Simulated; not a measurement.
# Single-point calculation, with input and output: KCdCO3F

The run: single-point calculation of KCdCO3F (P-6m2, 7 atoms in the cell). Method and program: DFT, PBE, plane waves, PAW, no spin polarisation.

The structure derives from an entry of the Crystallography Open Database. Figures and captions count atoms from 1; the log counts them from 0 in places.

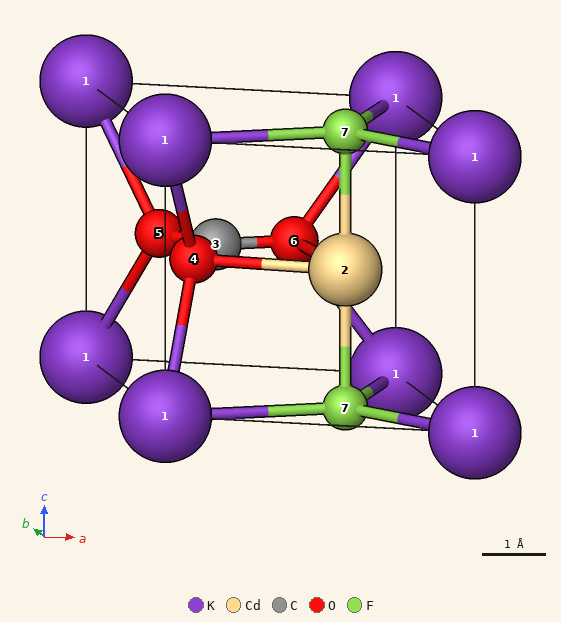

**Figure 1.** The input geometry (ball-and-stick view of the cell of the calculation, seen slightly off an axis; atoms are numbered from 1 in the order of the input).

Input
```yaml
crystal:
  lattice:
    - [5.1329777562, 0.0, 0.0]
    - [-2.5664888781, 4.4452891339, 0.0]
    - [0.0, 0.0, 4.4881759993]
  atoms:
    - { symbol: K, position: [0.0, 0.0, 0.0] }
    - { symbol: Cd, position: [0.6666666667, 0.3333333333, 0.5] }
    - { symbol: C, position: [0.3333333333, 0.6666666667, 0.5] }
    - { symbol: O, position: [0.187886357, 0.375772714, 0.5] }
    - { symbol: O, position: [0.187886357, 0.812113643, 0.5] }
    - { symbol: O, position: [0.624227286, 0.812113643, 0.5] }
    - { symbol: F, position: [0.6666666667, 0.3333333333, 0.0] }
basis:
  ecutwfc: 420
kpoints:
  mp_grid: { grid: [3, 3, 4] }
  band_path:
    path:
      - [[0.0, 0.0, 0.0], [0.5, 0.0, 0.0], [0.33333333, 0.33333333, 0.0], [0.0, 0.0, 0.0], [0.0, 0.0, 0.5], [0.5, 0.0, 0.5], [0.33333333, 0.33333333, 0.5], [0.0, 0.0, 0.5]]
      - [[0.5, 0.0, 0.5], [0.5, 0.0, 0.0]]
      - [[0.33333333, 0.33333333, 0.5], [0.33333333, 0.33333333, 0.0]]
    npoints: 14
hamiltonian:
  xc: pbe
scf:
  occupations: { method: fixed }
  n_extra_bands: 17
output:
  forces: true
  stress: true
  eigenvalues: true
  populations: true
  dos: { projected: true, de: 0.02, nscf_kmesh: { grid: [5, 5, 6] } }
  bader: true
  write_density: true
  write_potential: true
  elf: true
  volumetric_format: npy
```

Run on 1 thread of AMD EPYC (Zen 5), 176 GiB of memory available, shared host.

Run as:
```bash
dft run input.yaml --threads 1 --pin off --max-ram 2560MiB --backend cpu --events-out ev --progress --plain --runs-dir out
```

What the program printed
```
scf.n_extra_bands = 17 over 29 filled bands (N_el = 58.0): the run solves 46 bands
Engine: dft, x86_64-unknown-linux-gnu
Pseudopotentials: kind: paw
Pseudopotential: K, paw, valence charge 9, recommended cutoff 420 eV (normal), K.paw
Pseudopotential: Cd, paw, valence charge 20, recommended cutoff 420 eV (normal), Cd.paw
Pseudopotential: C, paw, valence charge 4, recommended cutoff 420 eV (normal), C.paw
Pseudopotential: O, paw, valence charge 6, recommended cutoff 420 eV (normal), O.paw
Pseudopotential: F, paw, valence charge 7, recommended cutoff 420 eV (normal), F.paw
Functional definition: PBE
  parameter kappa = 0.804
  parameter beta = 0.06672455060314922
  exchange = pbe_x(kappa = kappa, mu = beta*pi^2/3)
  correlation = pbe_c(beta = beta)
Crystal: 7 atoms, lattice volume = 102.409 Å³
Basis set: ecut = 420 eV, 2025 PW (Γ), exchange–correlation on 72×72×60 points (8 copies of the dense FFT grid, shifted against one another)
Bands: 46, of which v1, the nominal top of the filled ones, is band 29 counted from 1 (28 counted from 0)
Symmetry: 12 space group operations
Space group: P-6m2 (ITA 187), of the structure as read, at distance tolerance 4.7e-5 Å
k-points: 9 of 36 (time reversal used)
Non-local potential: K, projectors of the file, l = 0: 3, l = 1: 2, l = 2: 2
Non-local potential: Cd, projectors of the file, l = 0: 3, l = 1: 2, l = 2: 2, l = 3: 1
Non-local potential: C, projectors of the file, l = 0: 2, l = 1: 2, l = 2: 1
Non-local potential: O, projectors of the file, l = 0: 2, l = 1: 2, l = 2: 1
Non-local potential: F, projectors of the file, l = 0: 2, l = 1: 2, l = 2: 1
PAW form: soft (Blöchl's): semilocal exchange-correlation on the pseudo side does not see the compensation charge
PAW one-centre angular grid: K, 110 points (default); XC on 64 Gauss nodes
PAW one-centre angular grid: Cd, 590 points (default); XC on 64 Gauss nodes
PAW one-centre angular grid: C, 110 points (default); XC on 64 Gauss nodes
PAW one-centre angular grid: O, 110 points (default); XC on 64 Gauss nodes
PAW one-centre angular grid: F, 110 points (default); XC on 64 Gauss nodes
Initial density: superposition of atomic densities (neutral atoms: chi_scale 0, normalization atom), corrected by the library's trained network
Initial wavefunctions: pseudopotential atomic-orbital guess
Functional: x = pbe(κ = 0.804, μ = 0.2195149727645171), c = pbe(β = 0.06672455060314922)
SCF iter   1: F=—  HF=-12555.834151 eV  |F-HF|=—  |Δ(HF+E_count)|=         —  Δρ=3.48e-3  dr2=9.83e-3  ethr=1.77e-3  ⟨swp⟩=4.8  Hψ=1396  notcnv=0  defer=131
preconditioner: auto → Resta (q_TF=auto, 2.482 Å⁻¹)  ε∞=2.8  [insulator: Δε(μ)=1.853 eV  Ē_g=19.256 eV  n_scr=26 (ndim 8)  ℏωp=25.9 eV  f_vac=0.135  ε∞_Penn≈2.8]
SCF iter   2: F=—  HF=-12555.834120 eV  |F-HF|=—  |Δ(HF+E_count)|=   3.07e-5  Δρ=1.67e-3  dr2=1.63e-3  ethr=1.70e-5  ⟨swp⟩=2.0  Hψ=720  notcnv=0  defer=135
SCF iter   3: F=—  HF=-12555.834175 eV  |F-HF|=—  |Δ(HF+E_count)|=   5.49e-5  Δρ=6.27e-4  dr2=5.12e-4  ethr=2.81e-6  ⟨swp⟩=2.0  Hψ=545  notcnv=0  defer=135
SCF iter   4: F=—  HF=-12555.834208 eV  |F-HF|=—  |Δ(HF+E_count)|=   3.31e-5  Δρ=1.87e-4  dr2=4.30e-5  ethr=8.84e-7  ⟨swp⟩=2.0  Hψ=421  notcnv=0  defer=135
SCF iter   5: F=—  HF=-12555.833989 eV  |F-HF|=—  |Δ(HF+E_count)|=   2.19e-4  Δρ=1.04e-4  dr2=7.57e-6  ethr=7.41e-8  ⟨swp⟩=2.0  Hψ=524  notcnv=0  defer=116
SCF iter   6: F=—  HF=-12555.833989 eV  |F-HF|=—  |Δ(HF+E_count)|=   2.21e-7  Δρ=3.45e-5  dr2=9.25e-7  ethr=1.31e-8  ⟨swp⟩=2.0  Hψ=536  notcnv=0  defer=121
SCF iter   7: F=-12555.833990 eV  HF=-12555.833990 eV  |F-HF|=2.17e-8  |Δ(HF+E_count)|=   4.87e-7  Δρ=7.16e-6  dr2=6.20e-8  ethr=1.72e-10  ⟨swp⟩=15.8  Hψ=3540  notcnv=0
SCF 1 converged in 7 iterations: F = -12555.833990 eV  dr2 = 6.20e-8
  greatest PAW one-centre occupation: 1.000 electrons in one spin orbital (limit 2), on the Cd atom at site 1 (counted from 0), in its partial waves of l = 1
```

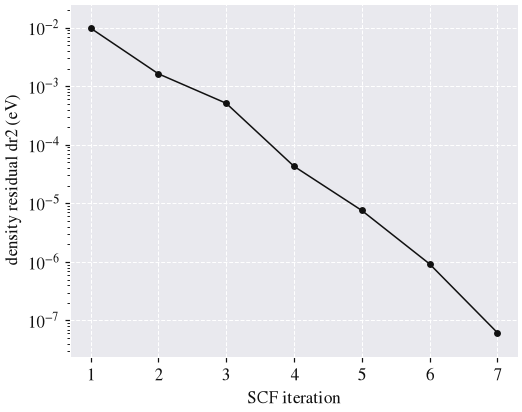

**Figure 2.** Convergence of the self-consistent field: density residual dr2 against the SCF iteration. The residual falls at every step.

```
NSCF: frozen V_eff on 129 k-points
NSCF: frozen V_eff on 20 k-points
SCF converged after 7 iterations
Free energy (F): -12555.833990 eV
Harris-Foulkes:  -12555.833990 eV  (|F-HF|=2.17e-8)
Internal energy: -12555.833990 eV  (E = F + TS)
E sigma→0 (E₀):  -12555.833990 eV
Fermi energy:    4.854324 eV
--- Per-component energies (eV) ---
  E_band       = -721.966146
  E_kinetic    = 1582.132985
  E_local      = -6598.650153  (includes V_loc(G=0)·N_el)
  E_nonlocal   = 294.000619
  E_hartree    = 2791.338139
  E_xc         = -659.103162
  E_vxc        = -827.908494  (∫ρ·V_xc dr)
  E_paw        = -5642.487738  (= ΣΔE_a)
  E_vpaw       = -754.230529  (= ΣTr[D̂ρ^β])
  E_aug_tail   = 0.009383  (compensation charges beyond the density's cutoff)
  E_ewald      = -4323.074063
  E_smearing   = -0.000000  (= −TS)
  E_closure    = 0.000000  (closes the sum)
  Σ components = -12555.833990   (vs F -12555.833990, Δ=0.00e0)
--- Forces (eV/Å), atoms counted from 1 ---
  atom   1  K      0.00000000    -0.00000000     0.00000000
  atom   2  Cd     0.00000000     0.00000000     0.00000000
  atom   3  C      0.00000000     0.00000000     0.00000000
  atom   4  O      0.00000000    -0.00019630     0.00000000
  atom   5  O     -0.00017000     0.00009815     0.00000000
  atom   6  O      0.00017000     0.00009815     0.00000000
  atom   7  F      0.00000000     0.00000000     0.00000000
  max |Σ_I F_I| component: 7.75e-17 eV/Å
--- Stress (GPa, compression-positive) ---
       -0.001433       0.000000       0.000000
        0.000000      -0.001433       0.000000
        0.000000       0.000000       0.003008
  P = ⅓ Tr σ = 0.0000 GPa (0.000 kbar)
--- Band table (eV; the first three rows and the last of 9) ---
  k-point 0: bands = ["-95.7333", "-56.8329", "-56.8329", "-56.8219", "-22.8932", "-16.9071", "-16.7492", "-13.6232", "-13.6232", "-6.4392", "-6.4392", "-6.3800", "-3.1783", "-1.7006", "-1.7006", "-1.6897", "-1.6897", "-1.3045", "-0.8182", "-0.8182", "-0.6065", "0.9443", "1.8059", "1.8059", "3.1165", "3.1165", "3.4352", "3.4352", "4.8506", "6.6264", "10.7039", "11.1357", "13.7190", "13.7190", "13.9632", "15.1551", "15.1551", "15.7777", "15.7777", "15.7897", "18.3562", "18.3818", "18.3818", "19.3908", "19.3908", "19.5638"]
  k-point 1: bands = ["-95.7333", "-56.8329", "-56.8329", "-56.8219", "-22.8898", "-16.8838", "-16.7430", "-13.6193", "-13.6193", "-6.4692", "-6.4441", "-6.4441", "-3.0088", "-2.0214", "-1.7712", "-1.7712", "-1.6958", "-1.6958", "-0.8399", "-0.8399", "-0.6876", "1.4383", "1.9796", "1.9796", "3.0561", "3.0561", "3.4674", "3.4674", "4.8525", "7.4855", "10.4287", "11.4298", "13.8654", "13.8654", "14.1958", "14.3508", "14.3508", "15.5004", "16.7563", "16.7563", "17.8128", "17.8128", "18.5821", "19.4140", "19.5847", "19.5847"]
  k-point 2: bands = ["-95.7333", "-56.8329", "-56.8329", "-56.8220", "-22.8865", "-16.8648", "-16.7322", "-13.6154", "-13.6154", "-6.5511", "-6.4491", "-6.4491", "-2.8778", "-2.4796", "-1.8373", "-1.8373", "-1.7022", "-1.7022", "-0.8615", "-0.8615", "-0.8155", "1.7485", "2.1766", "2.1766", "2.9694", "2.9694", "3.4986", "3.4986", "4.8543", "8.8039", "9.9897", "11.1826", "13.8843", "13.8843", "14.1685", "14.1685", "14.8527", "16.0109", "16.5622", "16.5622", "17.2860", "18.2940", "18.2940", "19.0228", "19.6404", "19.6404"]
  k-point 8: bands = ["-95.7333", "-56.8329", "-56.8329", "-56.8220", "-22.8840", "-16.7944", "-16.7392", "-13.7448", "-13.6295", "-6.4883", "-6.4346", "-6.4182", "-2.6236", "-2.3446", "-2.1649", "-1.9426", "-1.8784", "-1.7771", "-0.5975", "-0.4830", "-0.4412", "0.4697", "2.0913", "2.2404", "3.0521", "3.2899", "3.4596", "3.4933", "4.4114", "10.4999", "10.9512", "11.7705", "12.4228", "13.1785", "13.8406", "14.5166", "15.6873", "15.7591", "15.8449", "15.9505", "16.1967", "17.3202", "18.2963", "18.3463", "19.7530", "20.6415"]
--- Löwdin populations: 7 sites ---
  site symbol       q [e]
     0      K      8.2003
     1     Cd     18.4811
     2      C      3.3343
     3      O      6.6262
     4      O      6.6262
     5      O      6.6262
     6      F      7.7176
  spilling = 0.006689 (of n_electrons = 58.000000)
--- Bader charges: 7 sites ---
  site symbol  charge [e]  shift [e]
     0      K      0.8787     0.0000
     1     Cd      1.3718     0.0012
     2      C      2.1629     0.0104
     3      O     -1.2150     0.0036
     4      O     -1.2153     0.0036
     5      O     -1.2150     0.0036
     6      F     -0.7681     0.0008
  estimated error of the sums over rays = 3.2e-4 e
```

File bader_charges.tsv
```
# site	symbol	x_ang	y_ang	z_ang	partial_charge_e	electrons	volume_ang3	relative_density_drop	shared_charge_e	partial_wave_shift_e
# quadrature_error_electrons = 3.2e-4
0	K	0.0000	0.0000	0.0000	0.87869	18.12131	19.04	-	0.87869	0.00000
1	Cd	2.5665	1.4818	2.2441	1.37185	46.62815	15.37	-	1.37185	0.00119
2	C	0.0000	2.9635	2.2441	2.16289	3.83711	3.95	-	2.16289	0.01038
3	O	0.0000	1.6704	2.2441	-1.21503	9.21503	14.87	-	-1.21503	0.00359
4	O	-1.1199	3.6101	2.2441	-1.21525	9.21525	14.87	-	-1.21525	0.00364
5	O	1.1199	3.6101	2.2441	-1.21503	9.21503	14.87	-	-1.21503	0.00359
6	F	2.5665	1.4818	0.0000	-0.76811	9.76811	17.02	-	-0.76811	0.00075
```

Results in brief

- outcome: converged
- space group (tolerance 0.01 Å): P-6m2 (187)
- electrons treated: 58
- free energy: −12555.8340 eV
- Fermi energy: 4.854 eV
- gap on the k-point mesh: 1.77 eV
- gap on the band path: 1.77 eV
- pressure: 0.00 GPa
- largest force (length of the vector): under 0.001 eV/Å
- wall time: 57 s
- peak memory: 0.57 GiB

Notes

These settings are looser than, or depart from, a standard set-up, so the numbers are not reference values for this system.
